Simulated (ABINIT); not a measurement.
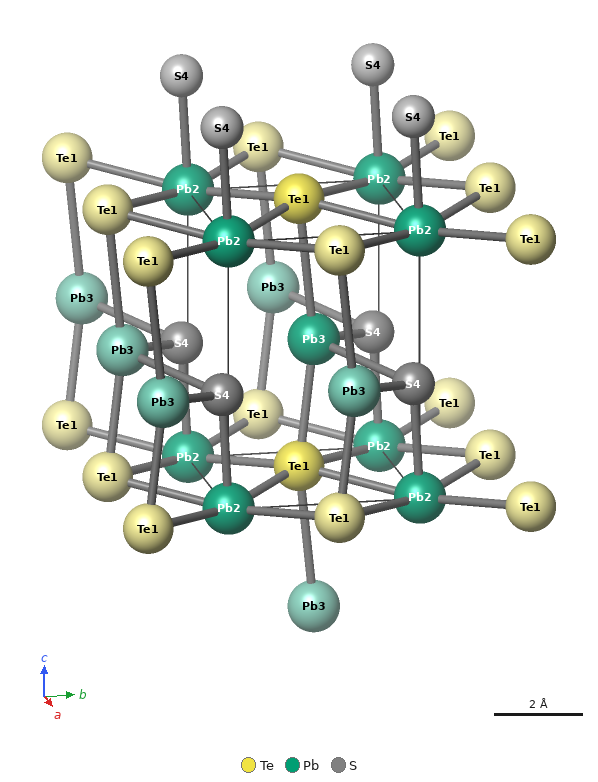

The input geometry (ball-and-stick view of the cell of the calculation, seen slightly off an axis; neighbours outside the cell are drawn fainter; atoms are numbered from 1 in the order of the input). An atom can appear more than once, as a periodic image.

**Pb2TeS: berry calculation (part 1 of 2)**

System: Pb2TeS (P1, 4 atoms in the cell).
Method: Kohn-Sham DFT of a periodic cell, r2SCAN, JTH PAW PBE v2.0, no spin polarisation (ABINIT 10.8.3).

The structure derives from a Materials Project entry.

## Input file
```
pp_dirpath "./"
pseudos "Te.GGA_PBE-JTH.xml, Pb.GGA_PBE-JTH.xml, S.GGA_PBE-JTH.xml"

acell 3*1.0
rprim
     8.4555682063     0.0000000000     0.0000000000
     0.0000000000     8.4555682063     0.0000000000
     0.0000000000     0.0000000000    12.0013728278
ntypat 3
znucl 52 82 16
natom 4
typat 1 2 2 3
chkprim 0
chksymtnons 0
tolsym 1.0e-6
xred
   0.5176672600   0.4723402100   0.0504905700
   0.9768845100   0.0076299100   0.9989713200
   0.4540994900   0.5630402000   0.5091732900
   0.0513487400   0.9569896900   0.4413648300

ecut 625.861884 eV
pawecutdg 45.0

kptopt 3
ngkpt 4 4 3
nshiftk 1
shiftk 0.0 0.0 0.0
istwfk *1

ixc -497498
usekden 1
pawxcdev 0

nband 20
occopt 1

nstep 80
diemac 6.0
npulayit 2
tolvrs 1.0e-11

iomode 3
prteig 0
prtebands 0
prtwf 0
prtden 0

berryopt -1
rfdir 1 1 1
```

Machine: 1 thread of Intel Xeon (Granite Rapids), 192 GiB of memory available, shared host.

Launched with:
```bash
abinit run.abi > log 2>&1
```

## The program's output
```
.Version 10.8.3 of ABINIT
 Symmetries : space group P1 (#  1); Bravais aP (primitive triclinic)
================================================================================
 Values of the parameters that define the memory need of the present run
     intxc =       0    ionmov =       0      iscf =      17    lmnmax =      18
     lnmax =       6     mgfft =      54  mpssoang =       3    mqgrid =    3625
     natom =       4  nloc_mem =       2    nspden =       1   nspinor =       1
    nsppol =       1      nsym =       1    n1xccc =       1    ntypat =       3
    occopt =       1   xclevel =       2
       mpw =        4544          nfft =       86400          nkpt =          48
 PAW method is used; the additional fine FFT grid is defined by:
   mgfftf=        75    nfftf =    218700
================================================================================
================================================================================

--------------------------------------------------------------------------------
------------- Echo of variables that govern the present computation ------------
--------------------------------------------------------------------------------
 -outvars: echo values of preprocessed input variables --------
            acell      1.0000000000E+00  1.0000000000E+00  1.0000000000E+00 Bohr
              amu      1.27600000E+02  2.07200000E+02  3.20660000E+01
         berryopt          -1
          chkprim           0
      chksymtnons           0
           diemac      6.00000000E+00
             ecut      2.30000000E+01 Hartree
              ixc     -497498
           kptopt           3
         kptrlatt        4    0    0      0    4    0      0    0    3
          kptrlen      3.38222728E+01
            natom           4
            nband          20
            ngfft          40      40      54
          ngfftdg          54      54      75
             nkpt          48
         npulayit           2
            nstep          80
             nsym           1
           ntypat           3
        pawecutdg      4.50000000E+01 Hartree
         pawxcdev           0
           prtden           0
        prtebands           0
           prteig           0
          prtkden           1
            prtwf           0
            rprim      8.4555682063E+00  0.0000000000E+00  0.0000000000E+00
                       0.0000000000E+00  8.4555682063E+00  0.0000000000E+00
                       0.0000000000E+00  0.0000000000E+00  1.2001372828E+01
          spgroup           1
           tolsym      1.00000000E-06
           tolvrs      1.00000000E-11
            typat      1  2  2  3
          usekden           1
           useylm           1
           xangst      2.3162990473E+00  2.1134834342E+00  3.2065818774E-01
                       4.3710638757E+00  3.4139986492E-02  6.3443200003E+00
                       2.0318654420E+00  2.5193199950E+00  3.2336847141E+00
                       2.2975962888E-01  4.2820446231E+00  2.8030431528E+00
            xcart      4.3771708251E+00  3.9939048622E+00  6.0595615486E-01
                       8.2601136040E+00  6.4515224413E-02  1.1989027256E+01
                       3.8396692101E+00  4.7608248140E+00  6.1107784872E+00
                       4.3418277338E-01  8.0918915965E+00  5.2969838779E+00
             xred      5.1766726000E-01  4.7234021000E-01  5.0490570000E-02
                       9.7688451000E-01  7.6299100000E-03  9.9897132000E-01
                       4.5409949000E-01  5.6304020000E-01  5.0917329000E-01
                       5.1348740000E-02  9.5698969000E-01  4.4136483000E-01
            znucl       52.00000   82.00000   16.00000

================================================================================

 chkinp: Checking input parameters for consistency.

================================================================================
== DATASET  1 ==================================================================

--- !DatasetInfo
iteration_state: {dtset: 1, }
dimensions: {natom: 4, nkpt: 48, mband: 20, nsppol: 1, nspinor: 1, nspden: 1, mpw: 4544, }
cutoff_energies: {ecut:  23.0, pawecutdg:  45.0, }
electrons: {nelect:   4.00000000E+01, charge:   0.00000000E+00, occopt:   1.00000000E+00, tsmear:   1.00000000E-02, }
meta: {optdriver: 0, ionmov: 0, optcell: 0, iscf: 17, paral_kgb: 0, }
...

 Real(R)+Recip(G) space primitive vectors, cartesian coordinates (Bohr,Bohr^-1):
 R(1)=  8.4555682  0.0000000  0.0000000  G(1)=  0.1182653  0.0000000  0.0000000
 R(2)=  0.0000000  8.4555682  0.0000000  G(2)=  0.0000000  0.1182653  0.0000000
 R(3)=  0.0000000  0.0000000 12.0013728  G(3)=  0.0000000  0.0000000  0.0833238
 Unit cell volume ucvol=  8.5805776E+02 bohr^3
 Angles (23,13,12)=  9.00000000E+01  9.00000000E+01  9.00000000E+01 degrees

 Coarse grid specifications (used for wave-functions):

 getcut: wavevector=  0.0000  0.0000  0.0000  ngfft=  40  40  54
         ecut(hartree)=     23.000   => boxcut(ratio)=   2.08417

 Fine grid specifications (used for densities):

 getcut: wavevector=  0.0000  0.0000  0.0000  ngfft=  54  54  75
         ecut(hartree)=     45.000   => boxcut(ratio)=   2.04188

--- Pseudopotential description ------------------------------------------------
- pspini: atom type   1  psp file is ./Te.GGA_PBE-JTH.xml
 Pseudopotential format is: paw10
 basis_size (lnmax)=  4 (lmn_size=  8), orbitals=   0   0   1   1
 Spheres core radius: rc_sph= 2.31107438
 Shapefunction is SIN type: shapef(r)=[sin(pi*r/rshp)/(pi*r/rshp)]**2
 Radius for shape functions =  2.10488624
 Compensation charge density is not taken into account in XC energy/potential

- pspini: atom type   2  psp file is ./Pb.GGA_PBE-JTH.xml
 Pseudopotential format is: paw10
 basis_size (lnmax)=  6 (lmn_size= 18), orbitals=   0   0   1   1   2   2
 Spheres core radius: rc_sph= 2.40264019
 Shapefunction is BESSEL type: shapef(r,l)=aa(1,l)*jl(q(1,l)*r)+aa(2,l)*jl(q(2,l)*r)
 Radius for shape functions =  2.00872932
 Compensation charge density is not taken into account in XC energy/potential

- pspini: atom type   3  psp file is ./S.GGA_PBE-JTH.xml
 Pseudopotential format is: paw10
 basis_size (lnmax)=  4 (lmn_size=  8), orbitals=   0   0   1   1
 Spheres core radius: rc_sph= 1.90380259
 Shapefunction is SIN type: shapef(r)=[sin(pi*r/rshp)/(pi*r/rshp)]**2
 Radius for shape functions =  1.40128485
 Compensation charge density is not taken into account in XC energy/potential

   6.41957033E+03                                ecore*ucvol(ha*bohr**3)
--------------------------------------------------------------------------------

  initberry: for direction 1, nkstr =   4, nstr =     12
  initberry: for direction 2, nkstr =   4, nstr =     12
  initberry: for direction 3, nkstr =   3, nstr =     16

================================================================================

--- !BeginCycle
iteration_state: {dtset: 1, }
solver: {iscf: 17, nstep: 80, nline: 4, wfoptalg: 10, }
tolerances: {tolvrs: 1.00E-11, }
...

     iter   Etot(hartree)      deltaE(h)  residm     nres2
 ETOT  1  -7.4785185025266    -7.479E+00 1.886E+00 1.383E+01
 ETOT  2  -11.276870268429    -3.798E+00 6.529E-01 3.017E+01
 ETOT  3  -11.167506085821     1.094E-01 9.793E-02 1.349E+01
 ETOT  4  -11.157788108689     9.718E-03 9.710E-03 6.383E+00
 ETOT  5  -11.122174710820     3.561E-02 4.774E-02 7.041E-01
 ETOT  6  -11.130352593965    -8.178E-03 1.043E-03 7.577E-01
 ETOT  7  -11.129247456153     1.105E-03 7.032E-05 3.049E-01
 ETOT  8  -11.128783388467     4.641E-04 2.307E-04 1.955E-02
 ETOT  9  -11.128916185780    -1.328E-04 2.598E-05 5.275E-03
 ETOT 10  -11.128932637411    -1.645E-05 7.120E-06 1.561E-03
 ETOT 11  -11.128941410689    -8.773E-06 1.453E-06 9.349E-04
 ETOT 12  -11.128939163900     2.247E-06 1.008E-06 8.982E-05
 ETOT 13  -11.128940590615    -1.427E-06 6.482E-07 9.781E-05
 ETOT 14  -11.128940223293     3.673E-07 1.424E-07 7.654E-06
 ETOT 15  -11.128940383349    -1.601E-07 1.781E-08 3.986E-06
 ETOT 16  -11.128940367781     1.557E-08 8.038E-09 1.450E-07
 ETOT 17  -11.128940376024    -8.243E-09 7.844E-10 3.115E-07
 ETOT 18  -11.128940374960     1.064E-09 3.858E-10 1.091E-07
 ETOT 19  -11.128940375160    -2.009E-10 1.752E-10 3.080E-08
 ETOT 20  -11.128940375011     1.492E-10 1.002E-10 2.062E-09
 ETOT 21  -11.128940375087    -7.606E-11 2.062E-11 3.901E-09
 ETOT 22  -11.128940375083     3.837E-12 1.417E-11 7.165E-10
 ETOT 23  -11.128940375094    -1.026E-11 1.229E-12 2.242E-10
 ETOT 24  -11.128940375093     7.674E-13 3.744E-13 3.459E-11
 ETOT 25  -11.128940375096    -2.728E-12 1.472E-13 6.995E-11
 ETOT 26  -11.128940375094     1.620E-12 1.918E-13 2.889E-12

 At SCF step   26       nres2   =  2.89E-12 < tolvrs=  1.00E-11 =>converged.

 Computing the polarization (Berry phase) for reciprocal vector:
  0.25000  0.00000  0.00000 (in reduced coordinates)
  0.02957  0.00000  0.00000 (in cartesian coordinates - atomic units)
 Number of strings:    12
 Number of k points in string:    4

 Summary of the results
 Electronic Berry phase    -1.438077587E-02
            Ionic phase    -5.521280000E-01
            Total phase    -5.665087759E-01
    Remapping in [-1,1]    -5.665087759E-01

           Polarization    -5.582553803E-03 (a.u. of charge)/bohr^2
           Polarization    -3.194045112E-01 C/m^2

 Computing the polarization (Berry phase) for reciprocal vector:
  0.00000  0.25000  0.00000 (in reduced coordinates)
  0.00000  0.02957  0.00000 (in cartesian coordinates - atomic units)
 Number of strings:    12
 Number of k points in string:    4
```

Timing: the ABINIT run behind this (4 atoms in its input) needed 11 min (wall time) on one thread of Intel Xeon 6975P-C (Granite Rapids). The machine was shared with other jobs.
